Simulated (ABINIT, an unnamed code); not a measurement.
**Converging GW for AlP (F-43m) in ABINIT**

Aim: raise bands and screening cutoff together for AlP (F-43m) and follow gap and time.

Calculated with ABINIT 10.8.3; PBE and many-body steps on it, plane waves.

## (1) Set-up

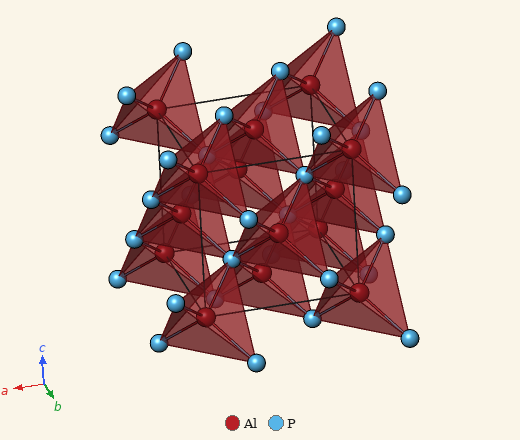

The cell as given, from a free direction (aluminium red, phosphorus blue). This picture shows the conventional cell, with its axes. Some periodic images of atoms are drawn too.

Coordinates:

```cif
data_structure
_symmetry_space_group_name_H-M 'F-43m'
_symmetry_Int_Tables_number 216
_cell_length_a 5.4730
_cell_length_b 5.4730
_cell_length_c 5.4730
_cell_angle_alpha 90.000
_cell_angle_beta 90.000
_cell_angle_gamma 90.000
_cell_volume 163.93
loop_
_atom_site_label
_atom_site_type_symbol
_atom_site_symmetry_multiplicity
_atom_site_Wyckoff_symbol
_atom_site_fract_x
_atom_site_fract_y
_atom_site_fract_z
_atom_site_occupancy
Al1 Al 4 a 0.00000 0.00000 0.00000 1
P1 P 4 c 0.25000 0.25000 0.25000 1
```

The cell and positions are those that the Materials Project relaxed with its own functionals (PBE, PBE+U or r2SCAN), kept fixed.

## (2) Empty states on the mesh, 6×6×6 mesh, 756 bands

This step: ABINIT 10.8.3; DFT, PBE, plane waves, norm-conserving pseudopotentials.

The sums over transitions need many empty states on a uniform mesh; this step solves for them.

Input file run.abi:

```
acell 3*1.0 Angstrom
rprim 
  -0.000000000000 2.736483713000 2.736483713000
  2.736483713000 -0.000000000000 2.736483713000
  2.736483713000 2.736483713000 -0.000000000000
ntypat 2
znucl 13 15
natom 2
typat 1 2
xred 
  0.000000000000 0.000000000000 0.000000000000
  0.750000000000 0.750000000000 0.750000000000
pp_dirpath "pseudos"
pseudos "Al.upf, P.upf"
ecut 18
ngkpt 6 6 6
nshiftk 1
shiftk 0 0 0
kptopt 1
chksymbreak 0
irdden 1
istwfk *1
nband 756
prtvol 0
optdriver 6
gwr_task "HDIAGO"
paral_kgb 0
occopt 1
indata_prefix "in"
outdata_prefix "out"
tmpdata_prefix "tmp"
```

Launch:

```sh
$ OMP_NUM_THREADS=1 mpirun -n 8 abinit run.abi > log
```

What it wrote:

```text
.Version 10.8.3 of ABINIT. v10.8.2 released Aug 2026.

 Symmetries : space group F-4 3 m (#216); Bravais cF (face-center cubic)
[... echo of the input left out ...]
== DATASET  1 ==================================================================
-   mpi_nproc: 8, omp_nthreads: 1 (-1 if OMP is not activated)

--- !DatasetInfo
iteration_state: {dtset: 1, }
dimensions: {natom: 2, nkpt: 16, mband: 756, nsppol: 1, nspinor: 1, nspden: 1, mpw: 1018, }
cutoff_energies: {ecut:  18.0, pawecutdg:  -1.0, }
[...]
Indirect band gap semiconductor
 Fundamental gap:     1.587 (eV)
   VBM:     3.774 (eV) at k: [ 0.0000E+00,  0.0000E+00,  0.0000E+00]
   CBM:     5.362 (eV) at k: [ 5.0000E-01,  5.0000E-01,  0.0000E+00]
 Direct gap:         3.223 (eV) at k: [ 0.0000E+00,  0.0000E+00,  0.0000E+00]

== END DATASET(S) ==============================================================
================================================================================

 -outvars: echo values of variables after computation  --------
           etotal      0.0000000000E+00
            nband         756
             nkpt          16
          spgroup         216
 [... the other variables as echoed above ...]

 Calculation completed.
```

It took 5.8 s on 8 MPI ranks of Arm Neoverse V2, shared host; peak memory 0.95 GiB; 45 s of CPU time.

This step gave:

```
gap                                                           : 1.587 eV
k of the valence top                                          : 0, 0, 0
k of the conduction bottom                                    : 0.5, 0.5, 0
least direct gap                                              : 3.223 eV
k points computed                                             : 16
lowest point of the top converged band, above the valence top : 383.3628 eV
```

On this mesh the gap is 1.587 eV.

The density comes from a self-consistent run that is not shown.

## (3) Screening, 6×6×6 mesh, 97 bands, screening to 152.4 eV

The RPA dielectric matrix is built and inverted for each q.

This step: RPA screening on PBE, plane waves, norm-conserving pseudopotentials.

Edit run.abi of step 2 so:

```diff
@@ -20,10 +20,11 @@
 chksymbreak 0
-irdden 1
 istwfk *1
-nband 756
-prtvol 0
-optdriver 6
-gwr_task "HDIAGO"
-paral_kgb 0
 occopt 1
+irdwfk 1
+optdriver 3
+nband 97
+ecuteps 5.6
+inclvkb 2
+awtr 1
+symchi 1
 indata_prefix "in"
```

What it wrote:

```text
.Version 10.8.3 of ABINIT. v10.8.2 released Aug 2026.

 Symmetries : space group F-4 3 m (#216); Bravais cF (face-center cubic)
[... echo of the input left out ...]
== DATASET  1 ==================================================================
-   mpi_nproc: 8, omp_nthreads: 1 (-1 if OMP is not activated)

--- !DatasetInfo
iteration_state: {dtset: 1, }
dimensions: {natom: 2, nkpt: 16, mband: 97, nsppol: 1, nspinor: 1, nspden: 1, mpw: 1018, }
cutoff_energies: {ecut:  18.0, pawecutdg:  -1.0, }
electrons: {nelect:   8.00000000E+00, charge:   0.00000000E+00, occopt:   1.00000000E+00, tsmear:   1.00000000E-02, }

 SCREENING: Calculation of the susceptibility and dielectric matrices

 Based on a program developped by R.W. Godby, V. Olevano, G. Onida, and L. Reining.
 Incorporated in ABINIT by V. Olevano, G.-M. Rignanese, and M. Torrent.
.Using double precision arithmetic ; gwpc =  8

[... cell and pseudopotentials left out ...]
--------------------------------------------------------------------------------

 ==== K-mesh for the wavefunctions ====
 Number of points in the irreducible wedge :    16
[... list of points left out ...]
 Together with 24 symmetry operations and time-reversal symmetry
 yields   216 points in the full Brillouin Zone.

 ==== Q-mesh for the screening function ====
 Number of points in the irreducible wedge :    16
[... list of points left out ...]
 Together with 24 symmetry operations and time-reversal symmetry
 yields   216 points in the full Brillouin Zone.

 setmesh: FFT mesh size selected  =    24x   24x   24
          total number of points  =        13824

 vcoul_init : cutoff-mode = AUXILIARY_FUNCTION
 q-points for optical limit:   1
     1)      0.000010    0.000020    0.000030

- screening: taking advantage of time-reversal symmetry
- Maximum band index for partially occupied states nbvw = 4
- Remaining bands to be divided among processors   nbcw = 93
- Number of bands treated by each node ~11

 Number of electrons calculated from density =    8.0000; Expected =    8.0000
 average of density, n =  0.028926
 r_s =    2.0209
 omega_plasma =   16.4058 [eV]

 calculating chi0 at frequencies [eV] :
  1    0.000000E+00    0.000000E+00
  2    0.000000E+00    1.640582E+01

--------------------------------------------------------------------------------
  q-point number  1        q = ( 0.000000, 0.000000, 0.000000) [r.l.u.]
--------------------------------------------------------------------------------
[... chi0 elements left out ...]
 For q-point:  0.000010 0.000020 0.000030
  dielectric constant =   8.3289
  dielectric constant without local fields =   9.5860

  Average fulfillment of the sum rule on Im[epsilon] for q-point    1 :     87.79  [%]
[... wings left out ...]
  q-point number  2        q = ( 0.166667, 0.000000, 0.000000) [r.l.u.]
--------------------------------------------------------------------------------
[... chi0 elements left out ...]
  Average fulfillment of the sum rule on Im[epsilon] for q-point    2 :     91.92  [%]

 [... 14 further q-points ...]
```

The job ended after 20 s (8 MPI ranks; peak memory 1.1 GiB).

This step gave:

| Property | Result |
| --- | --- |
| ε∞ with local fields, on this mesh, along the program's q direction | 8.329 |
| the same without local fields | 9.586 |
| plasma frequency | 16.41 eV |
| plane waves in the screening matrix | 169 |

Local fields lower ε∞ by 13 %.

## (4) 97 bands, 152.4 eV

The self-energy is evaluated for the states that the input lists, and the levels follow from it, in one-shot runs by the linearised quasiparticle equation.

This step: G0W0 on PBE, plane waves, norm-conserving pseudopotentials.

Edit run.abi of step 3 so:

```diff
@@ -23,8 +23,17 @@
 irdwfk 1
-optdriver 3
+optdriver 4
 nband 97
+gwcalctyp 0
+ecutsigx 18
+symsigma 1
+nkptgw 2
+kptgw 
+  0.0000000000 0.0000000000 0.0000000000
+  0.5000000000 0.5000000000 0.0000000000
+bdgw 
+  2 8
+  3 6
 ecuteps 5.6
-inclvkb 2
-awtr 1
-symchi 1
+irdscr 1
+ppmodel 1
 indata_prefix "in"
```

What it wrote:

```text
.Version 10.8.3 of ABINIT. v10.8.2 released Aug 2026.

 Symmetries : space group F-4 3 m (#216); Bravais cF (face-center cubic)
[... echo of the input left out ...]
== DATASET  1 ==================================================================
-   mpi_nproc: 8, omp_nthreads: 1 (-1 if OMP is not activated)

--- !DatasetInfo
iteration_state: {dtset: 1, }
dimensions: {natom: 2, nkpt: 16, mband: 97, nsppol: 1, nspinor: 1, nspden: 1, mpw: 1018, }
cutoff_energies: {ecut:  18.0, pawecutdg:  -1.0, }
electrons: {nelect:   8.00000000E+00, charge:   0.00000000E+00, occopt:   1.00000000E+00, tsmear:   1.00000000E-02, }

 SIGMA: Calculation of the GW corrections

 Based on a program developped by R.W. Godby, V. Olevano, G. Onida, and L. Reining.
 Incorporated in ABINIT by V. Olevano, G.-M. Rignanese, and M. Torrent.
.Using double precision arithmetic ; gwpc =  8

[... cell and pseudopotentials left out ...]
--------------------------------------------------------------------------------

 ==== K-mesh for the wavefunctions ====
 Number of points in the irreducible wedge :    16
[... list of points left out ...]
 Together with 24 symmetry operations and time-reversal symmetry
 yields   216 points in the full Brillouin Zone.

 ==== Q-mesh for screening function ====
 Number of points in the irreducible wedge :    16
[... list of points left out ...]
 Together with 24 symmetry operations and time-reversal symmetry
 yields   216 points in the full Brillouin Zone.

 vcoul_init : cutoff-mode = AUXILIARY_FUNCTION
 q-points for optical limit:   1
     1)      0.000010    0.000020    0.000030
 setmesh: FFT mesh size selected  =    27x   27x   27
          total number of points  =        19683

 Number of electrons calculated from density =    8.0000; Expected =    8.0000
 average of density, n =  0.028926
 r_s =    2.0209
 omega_plasma =   16.4058 [eV]

 === KS Band Gaps ===
  >>>> For spin  1
   Minimum direct gap =   3.2230 [eV], located at k-point      :   0.0000  0.0000  0.0000
   Fundamental gap    =   1.5875 [eV], Top of valence bands at :   0.0000  0.0000  0.0000
                                       Bottom of conduction at :   0.5000  0.5000  0.0000
 SIGMA fundamental parameters:
 PLASMON POLE MODEL  1
 number of plane-waves for SigmaX                  965
 number of plane-waves for SigmaC and W            169
 number of plane-waves for wavefunctions           965
 number of bands                                    97
 number of independent spin polarizations            1
 number of spinorial components                      1
 number of k-points in IBZ                          16
 number of q-points in IBZ                          16
 number of symmetry operations                      24
 number of k-points in BZ                          216
 number of q-points in BZ                          216
 number of frequencies for dSigma/dE                 9
 frequency step for dSigma/dE [eV]                0.25
 number of omega for Sigma on real axis              0
 max omega for Sigma on real axis  [eV]           0.00
 zcut for avoiding poles [eV]                     0.10

 EPSILON^-1 parameters (SCR file):
 dimension of the eps^-1 matrix on file            169
 dimension of the eps^-1 matrix used               169
 number of plane-waves for wavefunctions           965
 number of bands                                    97
 number of q-points in IBZ                          16
 number of frequencies                               2
 number of real frequencies                          1
 number of imag frequencies                          1

 matrix elements of self-energy operator (all in [eV])

 Perturbative Calculation

--- !SelfEnergy_ee
iteration_state: {dtset: 1, }
kpoint     : [   0.000,    0.000,    0.000, ]
spin       : 1
KS_gap     :    3.223
QP_gap     :    4.115
Delta_QP_KS:    0.892
data: !SigmaeeData |
     Band     E0 <VxcDFT>   SigX SigC(E0)      Z dSigC/dE  Sig(E)    E-E0       E
        2   3.774 -11.875 -14.037   1.256   0.765  -0.308 -12.567  -0.693   3.081
        3   3.774 -11.875 -14.037   1.256   0.765  -0.308 -12.567  -0.693   3.081
        4   3.774 -11.875 -14.037   1.256   0.765  -0.308 -12.567  -0.693   3.081
        5   6.997 -10.060  -5.680  -4.125   0.779  -0.283  -9.861   0.199   7.196
        6   8.322  -9.522  -4.977  -4.227   0.776  -0.289  -9.276   0.247   8.569
        7   8.322  -9.522  -4.977  -4.227   0.776  -0.289  -9.276   0.247   8.569
        8   8.322  -9.522  -4.977  -4.227   0.776  -0.289  -9.276   0.247   8.569

--- !SelfEnergy_ee
iteration_state: {dtset: 1, }
kpoint     : [   0.500,    0.500,    0.000, ]
spin       : 1
KS_gap     :    3.678
QP_gap     :    4.556
Delta_QP_KS:    0.878
data: !SigmaeeData |
     Band     E0 <VxcDFT>   SigX SigC(E0)      Z dSigC/dE  Sig(E)    E-E0       E
        3   1.684 -10.943 -13.997   1.978   0.754  -0.327 -11.754  -0.811   0.872
        4   1.684 -10.943 -13.997   1.978   0.754  -0.327 -11.754  -0.811   0.872
        5   5.362  -8.272  -4.607  -3.581   0.793  -0.260  -8.205   0.067   5.429
        6   6.246  -8.990  -5.063  -3.678   0.790  -0.267  -8.794   0.196   6.442

== END DATASET(S) ==============================================================
================================================================================

 -outvars: echo values of variables after computation  --------
           etotal      0.0000000000E+00
            nband          97
             nkpt          16
          spgroup         216
 [... the other variables as echoed above ...]

 Calculation completed.
```

Elapsed: 6 s, on 8 MPI ranks; peak memory 1 GiB.

This step gave:

```yaml
g0w0_gap_on_the_points_computed: 2.348 eV
starting_gap_on_the_mesh: 1.587 eV
k_of_the_valence_top: 0, 0, 0
k_of_the_conduction_bottom: 0.5, 0.5, 0
z_at_the_valence_top: 0.765
z_at_the_conduction_bottom: 0.793
least_direct_g0w0_gap_on_the_computed_points: 4.115 eV
```

The gap on the mesh goes from 1.59 eV to 2.35 eV, a correction of +0.76 eV.

## (5) Screening, 6×6×6 mesh, 307 bands, screening to 283 eV

This step: RPA screening on PBE, plane waves, norm-conserving pseudopotentials.

Edit run.abi of step 4 so:

```diff
@@ -23,17 +23,8 @@
 irdwfk 1
-optdriver 4
-nband 97
-gwcalctyp 0
-ecutsigx 18
-symsigma 1
-nkptgw 2
-kptgw 
-  0.0000000000 0.0000000000 0.0000000000
-  0.5000000000 0.5000000000 0.0000000000
-bdgw 
-  2 8
-  3 6
-ecuteps 5.6
-irdscr 1
-ppmodel 1
+optdriver 3
+nband 307
+ecuteps 10.4
+inclvkb 2
+awtr 1
+symchi 1
 indata_prefix "in"
```

What it wrote:

```text
.Version 10.8.3 of ABINIT. v10.8.2 released Aug 2026.

 Symmetries : space group F-4 3 m (#216); Bravais cF (face-center cubic)
[... echo of the input left out ...]
== DATASET  1 ==================================================================
-   mpi_nproc: 8, omp_nthreads: 1 (-1 if OMP is not activated)

--- !DatasetInfo
iteration_state: {dtset: 1, }
dimensions: {natom: 2, nkpt: 16, mband: 307, nsppol: 1, nspinor: 1, nspden: 1, mpw: 1018, }
cutoff_energies: {ecut:  18.0, pawecutdg:  -1.0, }
electrons: {nelect:   8.00000000E+00, charge:   0.00000000E+00, occopt:   1.00000000E+00, tsmear:   1.00000000E-02, }

 SCREENING: Calculation of the susceptibility and dielectric matrices

 Based on a program developped by R.W. Godby, V. Olevano, G. Onida, and L. Reining.
 Incorporated in ABINIT by V. Olevano, G.-M. Rignanese, and M. Torrent.
.Using double precision arithmetic ; gwpc =  8

[... cell and pseudopotentials left out ...]
--------------------------------------------------------------------------------

 ==== K-mesh for the wavefunctions ====
 Number of points in the irreducible wedge :    16
[... list of points left out ...]
 Together with 24 symmetry operations and time-reversal symmetry
 yields   216 points in the full Brillouin Zone.

 ==== Q-mesh for the screening function ====
 Number of points in the irreducible wedge :    16
[... list of points left out ...]
 Together with 24 symmetry operations and time-reversal symmetry
 yields   216 points in the full Brillouin Zone.

 setmesh: FFT mesh size selected  =    25x   25x   25
          total number of points  =        15625

 vcoul_init : cutoff-mode = AUXILIARY_FUNCTION
 q-points for optical limit:   1
     1)      0.000010    0.000020    0.000030

- screening: taking advantage of time-reversal symmetry
- Maximum band index for partially occupied states nbvw = 4
- Remaining bands to be divided among processors   nbcw = 303
- Number of bands treated by each node ~37

 Number of electrons calculated from density =    8.0000; Expected =    8.0000
 average of density, n =  0.028926
 r_s =    2.0209
 omega_plasma =   16.4058 [eV]

 calculating chi0 at frequencies [eV] :
  1    0.000000E+00    0.000000E+00
  2    0.000000E+00    1.640582E+01

--------------------------------------------------------------------------------
  q-point number  1        q = ( 0.000000, 0.000000, 0.000000) [r.l.u.]
--------------------------------------------------------------------------------
[... chi0 elements left out ...]
 For q-point:  0.000010 0.000020 0.000030
  dielectric constant =   8.3297
  dielectric constant without local fields =   9.5864

  Average fulfillment of the sum rule on Im[epsilon] for q-point    1 :     94.76  [%]
[... wings left out ...]
  q-point number  2        q = ( 0.166667, 0.000000, 0.000000) [r.l.u.]
--------------------------------------------------------------------------------
[... chi0 elements left out ...]
  Average fulfillment of the sum rule on Im[epsilon] for q-point    2 :     95.09  [%]

 [... 14 further q-points ...]
```

It took 2.6 min on 8 MPI ranks; peak memory 2.6 GiB; 21 min of CPU time.

This step gave:

```yaml
eps_infinity_with_local_fields_on_this_mesh_along_the_program_s_q_direction: 8.330
the_same_without_local_fields: 9.586
plasma_frequency: 16.41 eV
plane_waves_in_the_screening_matrix: 459
```

[end of part 1 of 2]

[Paths, hosts, dates, memory and timing lines, banners, echoed tables and standing remarks are left out of the program output.]

[Logs are printed without paths, hosts, clocks, repeated set-up lines and the standing remarks that a program may print on its own settings, such as how far it seeks lower states.]

[Runs of the session that timed out or met a known fault of the program may be left out.]

[Hosts, paths, dates, database ids (printed as entryN), source tags and the programs' standing remarks are cut or masked in the printed files.]

[G0W0 gaps are taken among the corrected bands and points alone; a level outside them can change the order at an edge.]

[Where the unnamed code stands beside ABINIT at settings called matched, ABINIT's density can come from a denser mesh and the files from another edition; pairs whose starting gaps differed by over 0.03 eV were left out, so agreement reads better than it is.]
